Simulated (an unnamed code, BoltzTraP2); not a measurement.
# Band extrema and thermoelectric coefficients of PbSe, part 2 of 4

Aim: where do the bands of PbSe have their extrema, how heavy are electrons and holes, and what Seebeck coefficient follows?

unnamed code; DFT LDA, scalar-relativistic, plane waves, PAW.

So far, gap on the ground-state mesh (eV): step 2 (a first look on a coarse mesh) 1.47; step 3 (relaxing cell and atoms, k-mesh 6×6×6) 1.59.

## 4. Relaxing the structure

Gaps and masses hang on the geometry, which is therefore relaxed at this level first.

input.yaml

```yaml
crystal:
  lattice:
    - [4.2815237665, 0.0049181079, 9.48717e-05]
    - [-0.0050814279, 4.2806490649, 0.0034707609]
    - [-2.1379627989, -2.133348543, 11.9524673138]
  atoms:
    - { symbol: Pb, position: [0.1839099755, 0.2009648252, 0.3864868757] }
    - { symbol: Pb, position: [0.7986967914, 0.8135949976, 0.6145012797] }
    - { symbol: Se, position: [0.6815601699, 0.6993386344, 0.3824777831] }
    - { symbol: Se, position: [0.2997250632, 0.3162565427, 0.6185120616] }
kpoints:
  mp_grid: { grid: [6, 6, 6] }
hamiltonian:
  xc: lda
scf:
  occupations: { method: gaussian, width: 0.02 }
output:
  forces: true
  stress: true
  eigenvalues: true
  write_density: true
  write_potential: true
  elf: true
  volumetric_format: npy
relax:
  adjacent_minimum: "off"
  f_tol: 0.005
  max_steps: 80
  cell: { stress_tol: 0.05 }
```

The run is started by

```sh
$ dft run input.yaml --threads 2 --pin off --max-ram 5120MiB --backend cpu --events-out ev --progress --plain --runs-dir out
```

Numbers of over 12 decimals in the logs are rounded to 6 here.

What it wrote:

```text
[...]
Crystal: 4 atoms, lattice volume = 219.094 Å³
Basis set: ecut = 420 eV, 4259 PW (Γ)
Bands: 36, of which v1, the nominal top of the filled ones, is band 30 counted from 1 (29 counted from 0)
Symmetry: 1 space group operations
[...]
k-points: 112 of 216 (time reversal used)
[...]
SCF iter   1: F=—  HF=-33972.719967 eV  |F-HF|=—  |Δ(HF+E_count)|=         —  Δρ=3.50e-3  dr2=3.92e-2  ethr=1.77e-3  ⟨swp⟩=8.4  Hψ=19103  notcnv=0  defer=1
[...]
SCF iter   7: F=-33972.708777 eV  HF=-33972.708777 eV  |F-HF|=3.59e-9  |Δ(HF+E_count)|=   1.07e-7  Δρ=2.78e-6  dr2=2.63e-8  ethr=1.67e-10  ⟨swp⟩=13.3  Hψ=32247  notcnv=0
SCF 1 converged in 7 iterations: F = -33972.708777 eV  dr2 = 2.63e-8
[...]
relax step   1: F+E_penalty+E_count = -33972.70877716 eV  Δ(F+E_penalty+E_count) = +0.000e0 eV  max|allowed force component| = 1.351e-2 eV/Å  Δτ_max = 0.0000 Å  P = -0.049 GPa  Ω = 219.094 Å³  (7 SCF iters, dr2 threshold 1.00e-7 eV, accepted)
Crystal: 4 atoms, lattice volume = 218.651 Å³
Basis set: ecut = 420 eV, 4227 PW (Γ)
[...]
SCF iter   6: F=-33972.708951 eV  HF=-33972.708951 eV  |F-HF|=6.40e-10  |Δ(HF+E_count)|=   2.43e-8  Δρ=1.22e-6  dr2=3.60e-9  ethr=1.90e-11  ⟨swp⟩=7.6  Hψ=25667  notcnv=0
SCF 2 converged in 6 iterations: F = -33972.708951 eV  dr2 = 3.60e-9
[...]
relax step   2: F+E_penalty+E_count = -33972.70895141 eV  Δ(F+E_penalty+E_count) = -1.743e-4 eV  max|allowed force component| = 5.506e-3 eV/Å  Δτ_max = 0.0074 Å  P = +0.022 GPa  Ω = 218.651 Å³  energy of the carried Pulay correction = +3.361e-5 eV  (6 SCF iters, dr2 threshold 1.14e-8 eV, accepted)
Crystal: 4 atoms, lattice volume = 218.764 Å³
[...]
SCF iter   6: F=-33972.708956 eV  HF=-33972.708956 eV  |F-HF|=4.51e-10  |Δ(HF+E_count)|=   1.00e-9  Δρ=2.35e-7  dr2=5.27e-10  ethr=3.16e-12  ⟨swp⟩=7.4  Hψ=21433  notcnv=0
SCF 3 converged in 6 iterations: F = -33972.708956 eV  dr2 = 5.27e-10
relax step   3: F+E_penalty+E_count = -33972.70895624 eV  Δ(F+E_penalty+E_count) = -4.828e-6 eV  max|allowed force component| = 2.103e-3 eV/Å  Δτ_max = 0.0011 Å  P = -0.003 GPa  Ω = 218.764 Å³  energy of the carried Pulay correction = +2.504e-5 eV  (6 SCF iters, dr2 threshold 1.89e-9 eV, accepted)
[...]
SCF iter   1: F=—  HF=-33972.708958 eV  |F-HF|=—  |Δ(HF+E_count)|=         —  Δρ=1.52e-6  dr2=1.88e-9  ethr=1.64e-7  ⟨swp⟩=3.9  Hψ=29368  notcnv=0
eigensolver tolerance schedule: the retry pair's looser diagonalisation over-reported the residual by 52441.62 of it (diagonalisation noise at an unbounded share of the residual, at the tolerance the schedule requests for it); recorded, not acted on — ethr = c·dr2/N_el stays at c = 1.0e-1
SCF iter   2: F=—  HF=-33972.708933 eV  |F-HF|=—  |Δ(HF+E_count)|=   2.48e-5  Δρ=5.97e-7  dr2=5.01e-10  ethr=3.13e-12  ⟨swp⟩=4.0  Hψ=11655  notcnv=0
[...]
SCF iter   5: F=-33972.708933 eV  HF=-33972.708933 eV  |F-HF|=2.18e-11  |Δ(HF+E_count)|=  2.18e-11  Δρ=6.14e-8  dr2=4.13e-12  ethr=1.00e-12  ⟨swp⟩=6.8  Hψ=18417  notcnv=0
SCF 4 converged in 5 iterations: F = -33972.708933 eV  dr2 = 4.13e-12
relax step   4: F+E_penalty+E_count = -33972.70893307 eV  Δ(F+E_penalty+E_count) = +2.317e-5 eV  max|allowed force component| = 2.103e-3 eV/Å  Δτ_max = 0.0000 Å  P = -0.003 GPa  Ω = 218.764 Å³  stress off target by 5.24e-3 GPa  SCF on the basis re-selected at this cell (its energy is not comparable with the rows above)  (5 SCF iters)
[...]
WARN: The output density's exchange-correlation potential varies sharply where the density is thin. Do not read a vacuum level from v_tot or v_xc, or from such a field of the output density. On a cell that repeats whose density bears no net charge and no dipole along the vacuum's axis use v_es (v_loc + v_h of the components); under efield.dipole_correction with no amplitude use v_es + v_field, which holds any externa [...]
SCF converged after 5 iterations
Free energy (F): -33972.708933 eV
[...]
Internal energy: -33972.708933 eV  (E = F + TS)
E sigma→0 (E₀):  -33972.708933 eV
Fermi energy:    2.779364 eV
[...]
--- Forces (eV/Å), atoms counted from 1 ---
  atom   1  Pb    -0.00031105     0.00052494     0.00172717
  atom   2  Pb    -0.00210299     0.00135761    -0.00167661
  atom   3  Se     0.00102180    -0.00075954     0.00034291
  atom   4  Se     0.00139261    -0.00112374    -0.00039268
  max |Σ_I F_I| component: 7.89e-7 eV/Å
--- Stress (GPa, compression-positive) ---
       -0.002749      -0.000022      -0.001419
       -0.000022      -0.002059       0.000464
       -0.001419       0.000464      -0.004362
  P = ⅓ Tr σ = -0.0031 GPa (-0.031 kbar)
--- Band table (eV; the first three rows and the last of 112) ---
  k-point 0: bands = [... 26 lower, -0.6262, 0.4696, 0.4700, 1.5428, 3.9918, 6.0046, 6.4522, 7.2118, ... 2 higher]
  k-point 1: bands = [... 26 lower, -0.6262, 0.4696, 0.4700, 1.5422, 3.9703, 6.1254, 6.4522, 7.2118, ... 2 higher]
  k-point 2: bands = [... 26 lower, -0.6262, 0.4696, 0.4700, 1.5410, 3.9303, 6.4521, 6.4522, 7.1844, ... 2 higher]
  k-point 111: bands = [... 26 lower, -1.0845, -1.0845, 0.5035, 0.5039, 5.7435, 5.7585, 7.0769, 7.1010, ... 2 higher]
--- Relaxed structure (3 steps of the walk, 3 accepted, 1 SCFs on fresh bases) ---
[...]
cell:  # Å, volume = 218.7639 Å³
    - [4.278044, 0.00499313, -2.0725807631249586e-5]
    - [-0.00499921, 4.277885, 0.00351714]
    - [-2.136587, -2.131880, 11.951916]
  atoms:
    - { symbol: Pb, position: [0.183792, 0.200704, 0.386011] }
    - { symbol: Pb, position: [0.798625, 0.814005, 0.614978] }
    - { symbol: Se, position: [0.681972, 0.699552, 0.383066] }
    - { symbol: Se, position: [0.299503, 0.315893, 0.617923] }
```

Elapsed: 2.1 min, on 2 threads of Intel Xeon Platinum 8259CL at 2.50GHz (Skylake/Cascade Lake), shared host; peak memory 0.95 GiB.

Relaxation path:

| step | energy less that of the first step (eV) | largest force component (eV/Å) | pressure (GPa) | volume (Å³) |
| --- | --- | --- | --- | --- |
| 1 | 0.0000 | 0.0135 | -0.05 | 219.09 |
| 2 | -0.0002 | 0.0055 | 0.02 | 218.65 |
| 3 | -0.0002 | 0.0021 | 0.00 | 218.76 |
| 4* | -0.0002 | 0.0021 | 0.00 | 218.76 |

Relaxation steps marked * repeat the geometry before them on a plane-wave basis chosen anew for their cell, so energy and pressure can jump there.

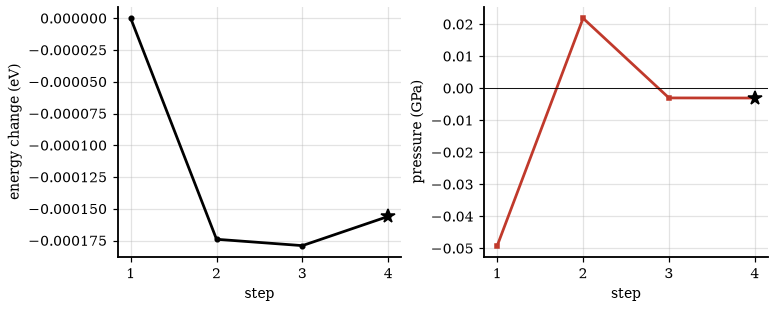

Energy and pressure along the relaxation. Stars mark steps on a basis chosen anew.

| cell as run | before | after | change |
| --- | --- | --- | --- |
| a (Å) | 4.282 | 4.278 | -0.1 % |
| b (Å) | 4.281 | 4.278 | -0.1 % |

The relaxed structure:

```cif
data_structure
_symmetry_space_group_name_H-M 'P 1'
_symmetry_Int_Tables_number 1
_cell_length_a 4.2780
_cell_length_b 4.2779
_cell_length_c 12.3271
_cell_angle_alpha 99.901
_cell_angle_beta 99.993
_cell_angle_gamma 90.000
_cell_volume 218.76
loop_
_atom_site_label
_atom_site_type_symbol
_atom_site_fract_x
_atom_site_fract_y
_atom_site_fract_z
_atom_site_occupancy
Pb1 Pb 0.18379 0.20070 0.38601 1
Pb2 Pb 0.79862 0.81401 0.61498 1
Se3 Se 0.68197 0.69955 0.38307 1
Se4 Se 0.29950 0.31589 0.61792 1
```

This step gave:

| Quantity | Value |
| --- | --- |
| free energy | -33972.7089 eV |
| pressure | -0.003057 GPa |
| volume per atom | 54.69 Å³ |
| CBM k | -0.5, 0, -0.5 |
| gap on the ground-state mesh | 1.606 eV |
| direct gap on the ground-state mesh | 1.606 eV |

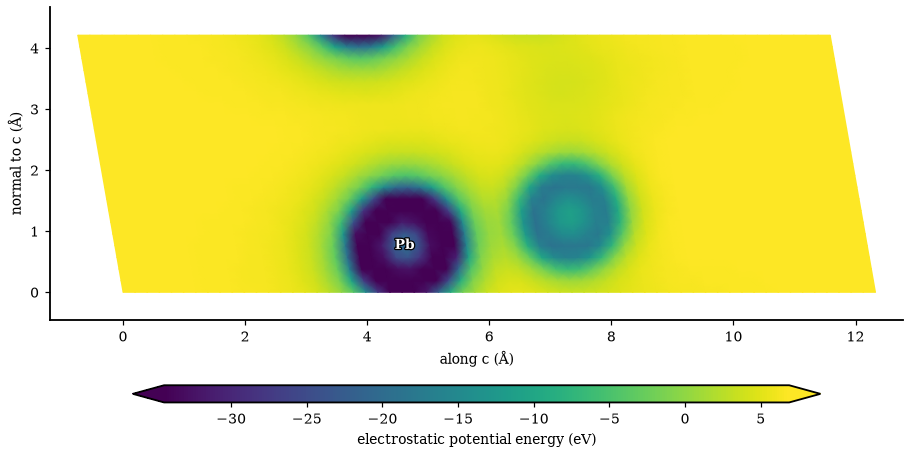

Electrostatic potential energy in the ca plane at fractional y = 0.201, with atoms of Pb within 0.2 Å of it. With pseudopotentials it is smooth inside the atoms' cores, unlike the true potential.

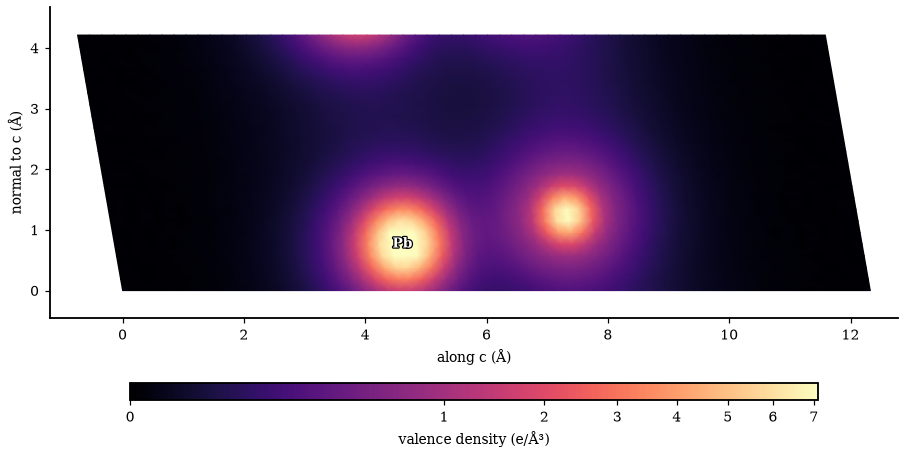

Valence density in the ca plane at fractional y = 0.201, with atoms of Pb within 0.2 Å of it. It is the smooth field of the valence electrons, not physical close to the nuclei. The colour scale is stretched toward low values.

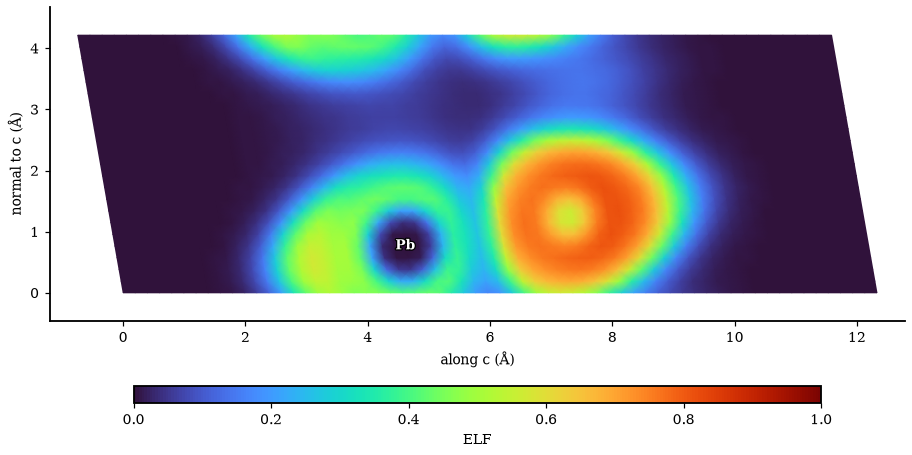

ELF in the ca plane at fractional y = 0.201, with atoms of Pb within 0.2 Å of it. It is the smooth field of the valence electrons, not physical close to the nuclei.

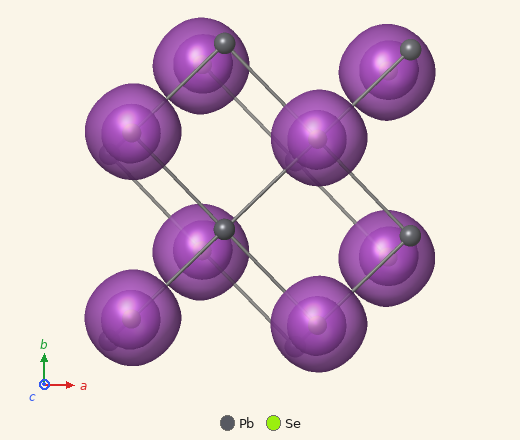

Surface of ELF = 0.75. 2×2×1 cells are drawn.

Between step 3 and this run (smearing width 0.02 eV and other force threshold) the value for the gap on the ground-state mesh moves from 1.59 eV to 1.61 eV.

## 5. Tight relaxation

The runs that follow take small differences, which need a base closer to rest than an ordinary relaxation gives.

input.yaml

```yaml
crystal:
  lattice:
    - [4.2780438305, 0.0049931302, -2.07258e-05]
    - [-0.0049992104, 4.2778848791, 0.0035171376]
    - [-2.1365868678, -2.1318804439, 11.9519155355]
  atoms:
    - { symbol: Pb, position: [0.1837920006, 0.200703827, 0.3860106588] }
    - { symbol: Pb, position: [0.7986247657, 0.8140054756, 0.6149779769] }
    - { symbol: Se, position: [0.6819717724, 0.6995524065, 0.383066074] }
    - { symbol: Se, position: [0.2995034614, 0.3158932907, 0.6179232903] }
kpoints:
  mp_grid: { grid: [6, 6, 6] }
hamiltonian:
  xc: lda
scf:
  occupations: { method: fixed }
output:
  forces: true
  stress: true
  eigenvalues: true
relax:
  adjacent_minimum: "off"
  f_tol: 0.001
  max_steps: 60
  cell: { stress_tol: 0.01 }
```

What it wrote:

```text
[...]
Crystal: 4 atoms, lattice volume = 218.764 Å³
Basis set: ecut = 420 eV, 4227 PW (Γ)
Bands: 36, of which v1, the nominal top of the filled ones, is band 30 counted from 1 (29 counted from 0)
Symmetry: 1 space group operations
[...]
k-points: 112 of 216 (time reversal used)
[...]
cell:  # Å, volume = 218.7160 Å³
    - [4.277950, 0.00499008, -0.000101974]
    - [-0.00500229, 4.277944, 0.00355519]
    - [-2.136766, -2.131800, 11.949418]
  atoms:
    - { symbol: Pb, position: [0.183742, 0.200825, 0.386037] }
    - { symbol: Pb, position: [0.798228, 0.814234, 0.614952] }
    - { symbol: Se, position: [0.682201, 0.699343, 0.383007] }
    - { symbol: Se, position: [0.299721, 0.315754, 0.617982] }
[key lines of the parts left out:]
SCF converged after 6 iterations
Free energy (F): -33972.708938 eV
Fermi energy:    1.977317 eV
P = ⅓ Tr σ = -0.0006 GPa (-0.006 kbar)
```

Run time: 2.6 min. Hardware: 2 threads; peak memory 0.93 GiB; 5.1 min of CPU time.

Little changed from the start: no atom moved by 0.005 Å and no cell edge by 0.1 %.

Numbers from this step:

- pressure: -5.95e-4 GPa
- volume per atom: 54.68 Å³
- VBM k: -0.5, 0, 0
- CBM k: 0, -0.5, 0.3333

## 6. Band mesh and path

Transport needs the bands over the whole zone. They are solved at fixed density on 8×8×8 points, with empty bands.

input.yaml

```yaml
crystal:
  lattice:
    - [4.2779499317, 0.0049900817, -0.000101974]
    - [-0.0050022852, 4.2779444621, 0.0035551896]
    - [-2.1367655478, -2.1318004441, 11.9494183236]
  atoms:
    - { symbol: Pb, position: [0.1837421476, 0.2008247088, 0.3860367101] }
    - { symbol: Pb, position: [0.7982278709, 0.8142337417, 0.6149519906] }
    - { symbol: Se, position: [0.6822012664, 0.6993430087, 0.3830069434] }
    - { symbol: Se, position: [0.2997207152, 0.3157535407, 0.6179823559] }
kpoints:
  mp_grid: { grid: [6, 6, 6] }
  band_path:
    path:
      - [[0.0, 0.0, 0.0], [0.51601636, -5.63e-06, -0.25800818]]
      - [[0.48399176, -5.28e-06, -0.74199588], [8.12e-06, 0.0, -0.50000406], [0.0, 0.0, 0.0], [8.12e-06, 0.5, -0.50000406], [0.49986136, 0.49999454, -0.74993068]]
      - [[0.50014676, 0.49999454, -0.25007338], [0.0, 0.5, 0.0], [0.0, 0.0, 0.0]]
      - [[0.50000406, 0.49999454, -0.50000203], [0.0, 0.0, 0.0], [0.50000406, -5.46e-06, -0.50000203]]
    npoints: 8
hamiltonian:
  xc: lda
scf:
  occupations: { method: gaussian, width: 0.01 }
  n_extra_bands: 10
output:
  eigenvalues: true
  boltztrap: { nscf_kmesh: [8, 8, 8] }
checkpoint:
  read: start.run
  write: ck
  compress: false
  write_wavefunctions: false
  write_every: 100000
```

What it wrote:

```text
[...]
Crystal: 4 atoms, lattice volume = 218.716 Å³
Basis set: ecut = 420 eV, 4227 PW (Γ)
Bands: 40, of which v1, the nominal top of the filled ones, is band 30 counted from 1 (29 counted from 0)
Symmetry: 1 space group operations
[...]
k-points: 112 of 216 (time reversal used)
[...]
SCF iter   3: F=-33972.708938 eV  HF=-33972.708938 eV  |F-HF|=5.82e-11  |Δ(HF+E_count)|=  6.55e-11  Δρ=1.74e-7  dr2=1.04e-10  ethr=1.00e-12  ⟨swp⟩=1.0  Hψ=9408  notcnv=0
SCF 1 converged in 3 iterations: F = -33972.708938 eV  dr2 = 1.04e-10
[...]
NSCF: frozen V_eff on 76 k-points
[...]
SCF converged after 3 iterations
Free energy (F): -33972.708938 eV
[...]
Internal energy: -33972.708938 eV  (E = F + TS)
E sigma→0 (E₀):  -33972.708938 eV
Fermi energy:    2.780443 eV
[...]
--- Band table (eV; the first three rows and the last of 112) ---
  k-point 0: bands = [... 26 lower, -0.6256, 0.4707, 0.4707, 1.5425, 3.9950, 6.0069, 6.4531, 7.2137, ... 6 higher]
  k-point 1: bands = [... 26 lower, -0.6256, 0.4707, 0.4707, 1.5419, 3.9735, 6.1279, 6.4530, 7.2138, ... 6 higher]
  k-point 2: bands = [... 26 lower, -0.6256, 0.4707, 0.4707, 1.5407, 3.9334, 6.4529, 6.4550, 7.1854, ... 6 higher]
  k-point 111: bands = [... 26 lower, -1.0835, -1.0835, 0.5044, 0.5047, 5.7453, 5.7603, 7.0766, 7.1006, ... 6 higher]
```

Elapsed: 96 s, on 2 threads; peak memory 1.3 GiB; 3.2 min of CPU time.

The electronic bands at the labelled points (eV, zero at the Fermi level of the run; v1 is the highest filled band, c1 the lowest empty one):

| point | v4 | v3 | v2 | v1 | c1 | c2 | c3 | c4 |
| --- | --- | --- | --- | --- | --- | --- | --- | --- |
| Γ | -3.41 | -2.31 | -2.31 | -1.24 | 1.22 | 3.23 | 3.67 | 4.43 |
| C | -1.81 | -1.71 | -0.90 | -0.71 | 0.71 | 0.90 | 1.66 | 1.76 |
| jump to C2 | -1.81 | -1.71 | -0.90 | -0.71 | 0.71 | 0.90 | 1.66 | 1.76 |
| Y2 | -3.41 | -2.31 | -2.31 | -1.24 | 1.13 | 3.67 | 4.04 | 4.22 |
| Γ | -3.41 | -2.31 | -2.31 | -1.24 | 1.22 | 3.23 | 3.67 | 4.43 |
| M2 | -1.76 | -1.76 | -0.80 | -0.80 | 0.80 | 0.81 | 1.70 | 1.70 |
| D | -3.86 | -3.86 | -2.28 | -2.28 | 2.97 | 2.98 | 4.31 | 4.31 |
| jump to D2 | -3.86 | -3.86 | -2.28 | -2.28 | 2.97 | 2.98 | 4.31 | 4.31 |
| A | -1.76 | -1.76 | -0.80 | -0.80 | 0.80 | 0.81 | 1.70 | 1.70 |
| Γ | -3.41 | -2.31 | -2.31 | -1.24 | 1.22 | 3.23 | 3.67 | 4.43 |
| jump to L2 | -3.86 | -3.86 | -2.28 | -2.28 | 2.96 | 2.98 | 4.30 | 4.32 |
| Γ | -3.41 | -2.31 | -2.31 | -1.24 | 1.22 | 3.23 | 3.67 | 4.43 |
| V2 | -1.76 | -1.76 | -0.80 | -0.80 | 0.80 | 0.81 | 1.70 | 1.70 |

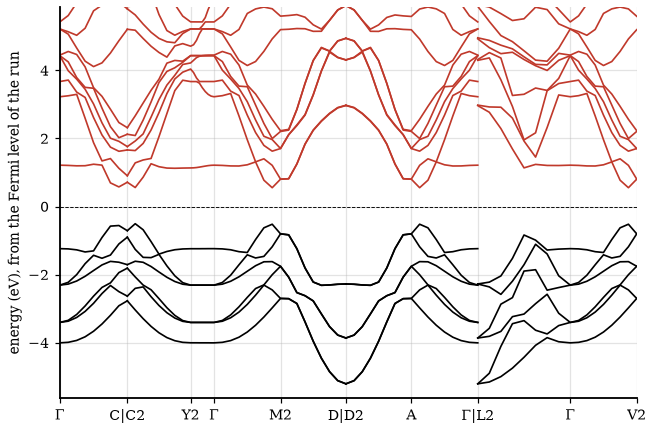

Electronic bands along the path; lines of filled and empty bands in two colours.

On this path the gap is nearly direct (within 0.01 eV), 1.06 eV, with the valence top between C2 and Y2 and the conduction bottom between Γ and M2.

## 7. Locating the extrema

An extremum need not lie on a mesh point. Small steps around each candidate give slope and curvature, and a Newton step moves towards the true extremum.

input.yaml, the sections that differ from step 6:

```yaml
kpoints:
  mp_grid: { grid: [6, 6, 6] }
output:
  eigenvalues: true
  eigenstates:
    kpoints:
      - [0.0, 0.375, -0.25]
      - [0.022372094, 0.37497384, -0.261174493]
      - [2.6096e-05, 0.397372066, -0.261148527]
      - [-5.33e-07, 0.375018592, -0.187508966]
      - [0.015837913, 0.390800941, -0.265784759]
      - [0.015801007, 0.359162063, -0.25001836]
      - [0.015819083, 0.374994649, -0.213713726]
      - [0.015819837, 0.374968355, -0.302089394]
      [... 87 more points cut here ...]
# crystal, hamiltonian, scf, checkpoint: as in step 6
```

What it wrote:

```text
[...]
Crystal: 4 atoms, lattice volume = 218.716 Å³
Basis set: ecut = 420 eV, 4227 PW (Γ)
Bands: 40, of which v1, the nominal top of the filled ones, is band 30 counted from 1 (29 counted from 0)
Symmetry: 1 space group operations
[...]
k-points: 112 of 216 (time reversal used)
[...]
SCF iter   3: F=-33972.708938 eV  HF=-33972.708938 eV  |F-HF|=5.82e-11  |Δ(HF+E_count)|=  6.55e-11  Δρ=1.74e-7  dr2=1.04e-10  ethr=1.00e-12  ⟨swp⟩=1.0  Hψ=9408  notcnv=0
SCF 1 converged in 3 iterations: F = -33972.708938 eV  dr2 = 1.04e-10
[...]
SCF converged after 3 iterations
Free energy (F): -33972.708938 eV
[...]
Internal energy: -33972.708938 eV  (E = F + TS)
E sigma→0 (E₀):  -33972.708938 eV
Fermi energy:    2.780443 eV
[...]
--- Band table (eV; the first three rows and the last of 112) ---
  k-point 0: bands = [... 26 lower, -0.6256, 0.4707, 0.4707, 1.5425, 3.9950, 6.0069, 6.4531, 7.2137, ... 6 higher]
  k-point 1: bands = [... 26 lower, -0.6256, 0.4707, 0.4707, 1.5419, 3.9735, 6.1279, 6.4530, 7.2138, ... 6 higher]
  k-point 2: bands = [... 26 lower, -0.6256, 0.4707, 0.4707, 1.5407, 3.9334, 6.4529, 6.4550, 7.1854, ... 6 higher]
  k-point 111: bands = [... 26 lower, -1.0835, -1.0835, 0.5044, 0.5047, 5.7453, 5.7603, 7.0766, 7.1006, ... 6 higher]
```

Wall time 52 s (2 threads); peak memory 0.94 GiB.

(Continued in part 3 of 4.)

[Launcher and loader lines and one remark on files are left out of these logs.]

[Logs are printed without paths, hosts, clocks, repeated set-up lines and the standing remarks that a program may print on its own settings, such as how far it seeks lower states.]

[Hosts, paths, dates, database ids (printed as entryN), source tags and the programs' standing remarks are cut or masked in the printed files.]
